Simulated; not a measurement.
# Ti_i (4-fold void) (+4) in a 96-atom cell of TiO2 (I4_1/amd)

Wanted: the geometry of Ti_i (4-fold void) at charge +4 in TiO2 (I4_1/amd), and the states that it brings. We take a cell of 96 host atoms with 1 Ti put in.

Method: plane-wave PAW DFT, r2SCAN; relaxation and single points of a defect supercell at fixed charge in a uniform background.

**1. Starting point**

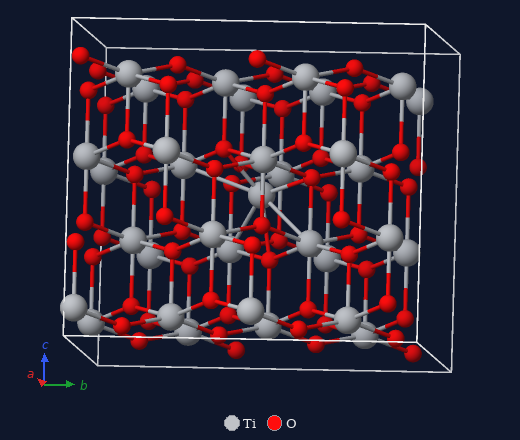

Start, viewed slightly off an axis; titanium light grey, oxygen red.

The cell holds 97 atoms: 33 Ti and 64 O. Cell: a = 10.684 Å, b = 10.684 Å, c = 9.593 Å, α = 90.0°, β = 90.0°, γ = 90.0°. It derives from TiO2 (space group I4_1/amd). Nearest the centre at fractional (0.525, 0.475, 0.410): Ti97 at 0.00 Å, O85 at 1.98 Å, O66 at 1.98 Å, O81 at 1.98 Å, O12 at 1.98 Å, Ti77 at 2.46 Å, Ti8 at 2.46 Å, Ti75 at 2.57 Å. The cell carries charge +4.

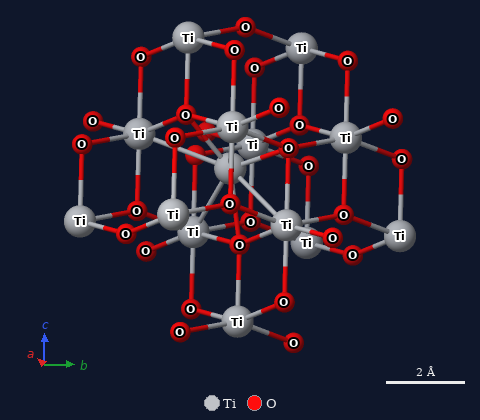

The atoms within 5 Å of the centre.

Screening for the image-charge correction: ε∞ = (6.86, 6.86, 6.30), ε0 = (65.68, 65.68, 30.22), computed on the host (DFPT, PBEsol, on the r2SCAN cell), and a cell off the functional's own equilibrium shifts the ionic part.

The cell's shortest repeat is 9.6 Å.

**2. Relaxation, r2SCAN**

Random displacements of about 0.05 Å break the site symmetry at the start, so that the relaxation can reach a distorted minimum if there is one. Forces are taken at one point at (¼, ¼, ¼). The cell holds 4 electrons fewer than the neutral one, with a uniform background that keeps it neutral on the whole.

qp4.relax/input.yaml

```yaml
crystal:
  lattice:
    - [3.77722781, 3.77722781, 0.0]
    - [-3.77722781, 3.77722781, 0.0]
    - [0.0, 0.0, 9.59309384]
  atoms:
    - { symbol: Ti, position: [0.0, 0.0, 0.0] }
    - { symbol: Ti, position: [0.0, 0.5, 0.5] }
    - { symbol: Ti, position: [0.5, 0.0, 0.5] }
    - { symbol: Ti, position: [0.5, 0.5, 0.0] }
    - { symbol: Ti, position: [0.25, 0.25, 0.25] }
    - { symbol: Ti, position: [0.25, 0.75, 0.75] }
    - { symbol: Ti, position: [0.75, 0.25, 0.75] }
    - { symbol: Ti, position: [0.75, 0.75, 0.25] }
    - { symbol: O, position: [0.25, 0.25, 0.45716038] }
    - { symbol: O, position: [0.25, 0.75, 0.95716038] }
    - { symbol: O, position: [0.75, 0.25, 0.95716038] }
    - { symbol: O, position: [0.75, 0.75, 0.45716038] }
    - { symbol: O, position: [0.0, 0.0, 0.20716038] }
    - { symbol: O, position: [0.0, 0.5, 0.70716038] }
    - { symbol: O, position: [0.5, 0.0, 0.70716038] }
    - { symbol: O, position: [0.5, 0.5, 0.20716038] }
    - { symbol: O, position: [0.25, 0.25, 0.04283962] }
    - { symbol: O, position: [0.25, 0.75, 0.54283962] }
    - { symbol: O, position: [0.75, 0.25, 0.54283962] }
    - { symbol: O, position: [0.75, 0.75, 0.04283962] }
    - { symbol: O, position: [0.0, 0.0, 0.79283962] }
    - { symbol: O, position: [0.0, 0.5, 0.29283962] }
    - { symbol: O, position: [0.5, 0.0, 0.29283962] }
    - { symbol: O, position: [0.5, 0.5, 0.79283962] }
  supercell: [2, 2, 1]
  defects:
    - { interstitial: { symbol: Ti, position: [0.525047, 0.474953, 0.409533] } }
total_charge: 4
basis:
  ecutwfc: 500
  xc_grid: 2
hamiltonian:
  xc: r2scan
  pseudopotentials: { kind: paw, paw: { folder: soft_1 } }
kpoints:
  mp_grid: { grid: [1, 1, 1], shift: [0.25, 0.25, 0.25] }
scf:
  occupations: { method: fixed }
  max_iter: 80
output:
  forces: true
  charged_corrections: { epsilon: [6.86, 6.86, 6.3], static_epsilon: [65.68, 65.68, 30.22] }
relax:
  f_tol: 0.02
  max_steps: 80
  random_displacement: { amplitude: 0.05, seed: 8093 }
checkpoint:
  write: "../qp4.relax.run"
  compress: false
  write_wavefunctions: true
  write_every: 100000
```

On the command line:

```console
dft run input.yaml --threads 32 --pin off --max-ram 56524MiB --backend cuda --events-out ev --progress --plain --runs-dir out --max-vram 78GiB
```

What it wrote:

```text
Engine: dft, aarch64-unknown-linux-gnu
[...]
Pseudopotential: Ti, paw, valence charge 12, recommended cutoff 500 eV (meta_gga), soft_1/Ti.paw
Pseudopotential: O, paw, valence charge 6, recommended cutoff 500 eV (meta_gga), soft_1/O.paw
Functional definition: r2SCAN
[...]
Crystal: 97 atoms, lattice volume = 1094.952 Å³
Basis set: ecut = 500 eV, 27819 PW (Γ), exchange–correlation on 160×160×144 points (8 copies of the dense FFT grid, shifted against one another)
Bands: 485, of which v1, the nominal top of the filled ones, is band 388 counted from 1 (387 counted from 0)
[...]
k-points: 1
[...]
Functional: x = r2scan, c = r2scan; τ floored in thin density (d = 2e-4 eV/Å³)
[...]
SCF iter   2: F=—  HF=-119245.776369 eV  |F-HF|=—  |Δ(HF+E_count)|=    1.85e1  Δρ=7.96e-2  dr2=1.12e2  dr2_τ=1.00e1  ethr=3.10e-3  ⟨swp⟩=3.0  Hψ=1236  notcnv=0  defer=94
[...]
SCF 1 converged in 27 iterations: F = -119217.911598 eV  dr2 = 4.56e-8
[...]
relax step   1: F+E_penalty+E_count = -119217.91159751 eV  Δ(F+E_penalty+E_count) = +0.000e0 eV  max|allowed force component| = 7.415e0 eV/Å  Δτ_max = 0.0000 Å  (27 SCF iters, dr2 threshold 1.00e-5 eV [...]
[...]
SCF iter   2: F=—  HF=-119225.268052 eV  |F-HF|=—  |Δ(HF+E_count)|=    2.17e0  Δρ=7.40e-3  dr2=3.98e-1  dr2_τ=6.63e-2  ethr=3.22e-4  ⟨swp⟩=3.0  Hψ=1308  notcnv=0  defer=95
[...]
SCF iter   8: F=-119225.248011 eV  HF=-119225.248015 eV  |F-HF|=4.29e-6  |Δ(HF+E_count)|=   1.07e-5  Δρ=3.95e-5  dr2=1.92e-5  dr2_τ=1.71e-6  ethr=1.29e-8  ⟨swp⟩=2.0  Hψ=1622  notcnv=0
SCF 2 converged in 8 iterations: F = -119225.248011 eV  dr2 = 1.92e-5
[...]
relax step   8: F+E_penalty+E_count = -119228.33796312 eV  Δ(F+E_penalty+E_count) = -3.717e-3 eV  max|allowed force component| = 1.561e-2 eV/Å  Δτ_max = 0.0111 Å  (8 SCF iters, accepted)
[...]
SCF converged after 2 iterations
[...]
```

Wall time 9.9 s (1 × NVIDIA GB200 with 32 threads of Arm Neoverse V2, shared host); peak memory 2.1 GiB; 31 s of CPU time.

Relaxation path:

| step | energy less that of the first step (eV) | largest force component (eV/Å) |
| --- | --- | --- |
| 1 | 0.0000 | 7.4154 |
| 2 | -7.3364 | 3.5320 |
| 3 | -9.0700 | 1.9977 |
| 4 | -9.9981 | 0.6095 |
| 5 | -10.3598 | 0.3047 |
| 6 | -10.3945 | 0.2919 |
| 7 | -10.4226 | 0.0644 |
| 8 | -10.4264 | 0.0156 |

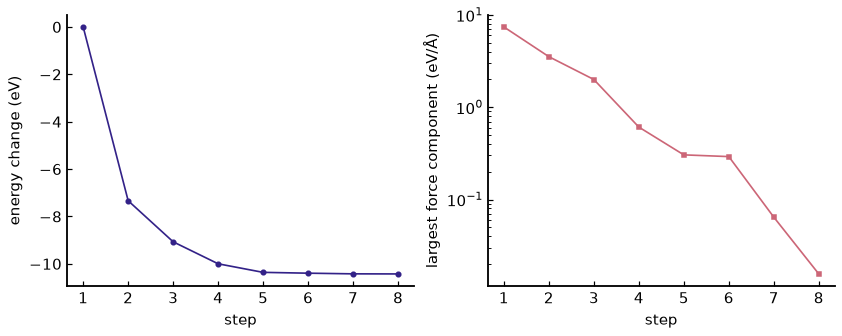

Energy and largest force along the relaxation.

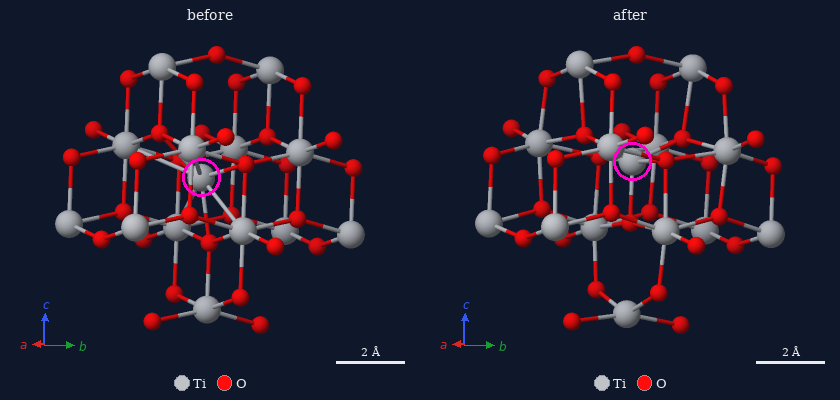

Before and after: the atoms that start within 5 Å of the centre. Ti97, which moves most, is ringed if it is among them.

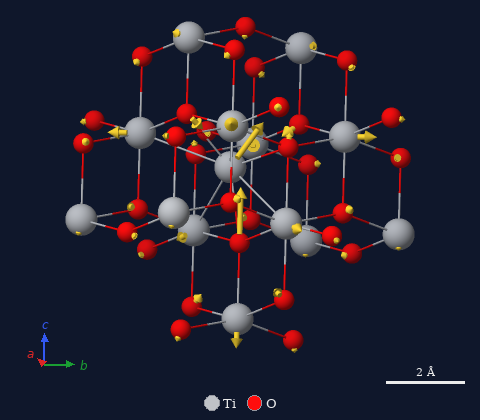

Displacements in the relaxation from the typed sites near the centre, exaggerated, the mean shift taken out; the longest in the cell stands for 0.58 Å.

The atoms that moved most (Å, from the sites as typed, ahead of the random displacement, the mean shift of all atoms taken out):

| atom | dx | dy | dz | length |
| --- | --- | --- | --- | --- |
| Ti97 | -0.374 | 0.000 | 0.438 | 0.576 |
| O85 | 0.003 | 0.000 | 0.548 | 0.548 |
| Ti75 | 0.154 | 0.169 | 0.001 | 0.229 |
| Ti50 | 0.155 | -0.169 | 0.001 | 0.229 |
| Ti74 | -0.146 | 0.169 | 0.000 | 0.223 |
| Ti27 | -0.146 | -0.168 | 0.000 | 0.223 |
| O43 | 0.175 | 0.000 | -0.109 | 0.206 |
| O66 | -0.167 | 0.000 | -0.108 | 0.199 |

The largest force component ends at 0.0156 eV/Å, within the tolerance of 0.02 eV/Å. The energy fell by 10.43 eV, counted from the randomly displaced start.

Neighbours of Ti97 at the end:

| atom | distance (Å) |
| --- | --- |
| O85 | 1.832 |
| O66 | 1.867 |
| O43 | 1.868 |
| O12 | 1.903 |
| O81 | 1.903 |
| Ti77 | 2.875 |
| Ti8 | 2.875 |
| Ti27 | 2.928 |
| Ti50 | 2.928 |
| Ti75 | 2.928 |
| Ti74 | 2.928 |

**3. Single point on the relaxed structure**

The relaxed structure is kept and the sampling changed to a 2×2×2 shifted mesh. This run also reports how far each state near the gap is spread.

The sampling is now a 2×2×2 shifted mesh.

qp4.point/input.yaml

```yaml
crystal:
  checkpoint: "../qp4.relax.run"
  host: checkpoint
total_charge: 4
basis:
  ecutwfc: 500
  xc_grid: 2
hamiltonian:
  xc: r2scan
  pseudopotentials: { kind: paw, paw: { folder: soft_1 } }
kpoints:
  mp_grid: { grid: [2, 2, 2], shift: [0.5, 0.5, 0.5] }
scf:
  occupations: { method: fermi_dirac, width: 0.01 }
  max_iter: 80
output:
  forces: true
  eigenvalues: true
  charged_corrections:
    epsilon: [6.86, 6.86, 6.3]
    static_epsilon: [65.68, 65.68, 30.22]
    defect_position: [0.525047, 0.474953, 0.409533]
  eigenstates: { localisation: true }
  populations: true
checkpoint:
  read: "../qp4.relax.run"
  write: "../qp4.point.run"
  compress: false
  write_wavefunctions: false
  write_every: 100000
```

What it wrote:

```text
crystal.checkpoint: the structure is that of <dir>, a `relax` run, at its step 8: its result, under r2scan at a charge of 4 e; 97 atoms read, 0 with a starting moment; crystal.structure_sha256 for thi [...]
[...]
Crystal: 97 atoms, lattice volume = 1094.952 Å³
Basis set: ecut = 500 eV, 27819 PW (Γ), exchange–correlation on 160×160×144 points (8 copies of the dense FFT grid, shifted against one another)
Bands: 485, of which v1, the nominal top of the filled ones, is band 388 counted from 1 (387 counted from 0)
[...]
SCF iter   2: F=—  HF=-119228.341922 eV  |F-HF|=—  |Δ(HF+E_count)|=   3.07e-5  Δρ=6.05e-5  dr2=1.88e-5  dr2_τ=5.78e-6  ethr=2.66e-8  ⟨swp⟩=2.0  Hψ=2833  notcnv=0
[...]
SCF iter   5: F=—  HF=-119228.347017 eV  |F-HF|=—  |Δ(HF+E_count)|=   4.91e-8  Δρ=3.63e-6  dr2=1.30e-7  dr2_τ=1.18e-8  ethr=1.10e-10  ⟨swp⟩=2.0  Hψ=2955  notcnv=0
SCF iter   6: F=-119228.347017 eV  HF=-119228.347017 eV  |F-HF|=6.71e-9  |Δ(HF+E_count)|=   2.60e-8  Δρ=1.40e-6  dr2=2.47e-8  dr2_τ=1.93e-9  ethr=1.29e-11  ⟨swp⟩=4.0  Hψ=5064  notcnv=0
SCF 1 converged in 6 iterations: F = -119228.347017 eV  dr2 = 2.47e-8
[...]
SCF converged after 6 iterations
Free energy (F): -119228.347017 eV
[...]
--- Löwdin populations: 97 sites ---
[...]
spilling = 0.003152 (of n_electrons = 776.000000)
[...]
```

Run time: 5.2 s. Hardware: 1 × NVIDIA GB200 with 32 threads; peak memory 2.8 GiB.

Under r2SCAN at a 2×2×2 shifted mesh the largest force component on this structure is 0.02 eV/Å.

States next to the filling edge at the first k-point, on the run's own zero (eigenstates.tsv). The participation number counts the atoms that a state is spread over, of 97; bands count from 0.

| spin | band | energy (eV) | occupation | participation | largest share on | share |
| --- | --- | --- | --- | --- | --- | --- |
| both | 382 | 6.760 | 2.00 | 45.2 | O92 | 0.05 |
| both | 383 | 6.793 | 2.00 | 29.4 | O13 | 0.08 |
| both | 384 | 6.811 | 2.00 | 35.3 | O37 | 0.07 |
| both | 385 | 6.850 | 2.00 | 33.1 | O45 | 0.06 |
| both | 386 | 6.933 | 2.00 | 23.8 | O63 | 0.07 |
| both | 387 | 6.993 | 2.00 | 27.4 | O85 | 0.07 |
| both | 388 | 9.962 | 0.00 | 36.6 | Ti4 | 0.05 |
| both | 389 | 10.061 | 0.00 | 36.7 | Ti26 | 0.05 |
| both | 390 | 10.250 | 0.00 | 11.7 | Ti8 | 0.17 |
| both | 391 | 10.277 | 0.00 | 41.1 | Ti4 | 0.05 |
| both | 392 | 10.365 | 0.00 | 23.0 | Ti97 | 0.10 |

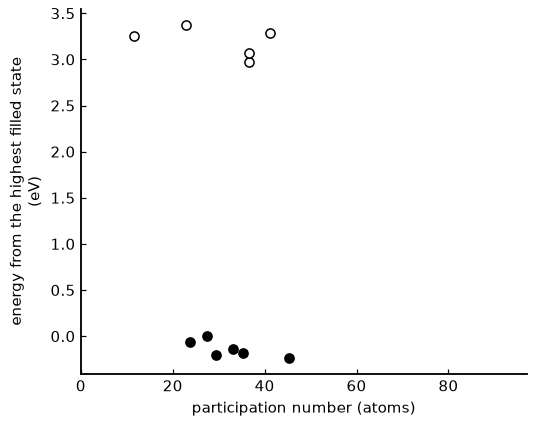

States next to the filling edge at the first k-point: energy against spread. Filled marks are occupied, open marks empty.

Under r2SCAN at the first k-point of a 2×2×2 shifted mesh, the highest filled state is spread over 27 of 97 atoms, and the lowest empty one, 2.97 eV above it, is spread over 37 of 97 atoms.

From the caveats of place-levels on the r2SCAN run of this state at a 2×2×2 shifted mesh, each cut to its opening words:

- charge +4: it parts from the run at its places by a charge that spreads by about 4.3 Å along one vector (1.7 Å or more is wide), by its potential at epsilon [6.86, 6.86, [...]
- charge +4: its displacements don't fall off away from the defect: farther atoms stand 0.028 Å off the host's places

**4. Outcome**

| Quantity | Value |
| --- | --- |
| charge | +4 |
| total moment | none, the run has no spin polarisation |
| energy gained in the first finished relaxation of this state as set up | 10.43 eV, from the start as set up |
| largest displacement from the places given at the start | 0.58 Å |
| neighbours of Ti97 | O 1.83, O 1.87, O 1.87, O 1.90, O 1.90, Ti 2.87, Ti 2.88, Ti 2.93, Ti 2.93, Ti 2.93, Ti 2.93 Å |
| highest filled state at the first k-point | spread over 27 of 97 atoms |
| lowest empty state at the first k-point | 2.97 eV above it, spread over 37 of 97 atoms |

At charge +4 the cell relaxes by 10.43 eV from its start (a figure that depends in part on that start) in its first finished relaxation; after the last one (r2SCAN) atoms stand up to 0.58 Å from the places given at the start; at the first k-point the highest filled state is spread over 27 of 97 atoms and the lowest empty one lies 2.97 eV above it. place-levels (r2SCAN) holds charge +4 at 0 μB, and puts (+4/+3) at 2.82 eV (no change of the lowest state) above the valence top, with a gap of 2.54 eV. The energy fell by 10.426 eV from the randomly displaced start; against the sites as typed, Ti97 ends farthest off, by 0.58 Å, once the mean shift is taken out. Against a neutral run at the same places, place-levels reads the difference in charge as wide (4.31 Å where it is widest against the cell, wide from 1.66 Å); the carrier so read can be that of either run. What this leaves open: r2SCAN makes the gap too small and tends to spread out bound carriers.

[Logs are printed without paths, hosts, clocks, repeated set-up lines and the standing remarks that a program may print on its own settings, such as how far it seeks lower states.]

[Hosts, paths, dates, database ids (printed as entryN), source tags and the programs' standing remarks are cut or masked in the printed files.]

[A defect's name tells the site on which it was built; relaxed atoms can leave that site.]

[For some hosts the program warned that the k-mesh of the response run may be too coarse for force constants and the static dielectric constant; such warnings are not shown here.]
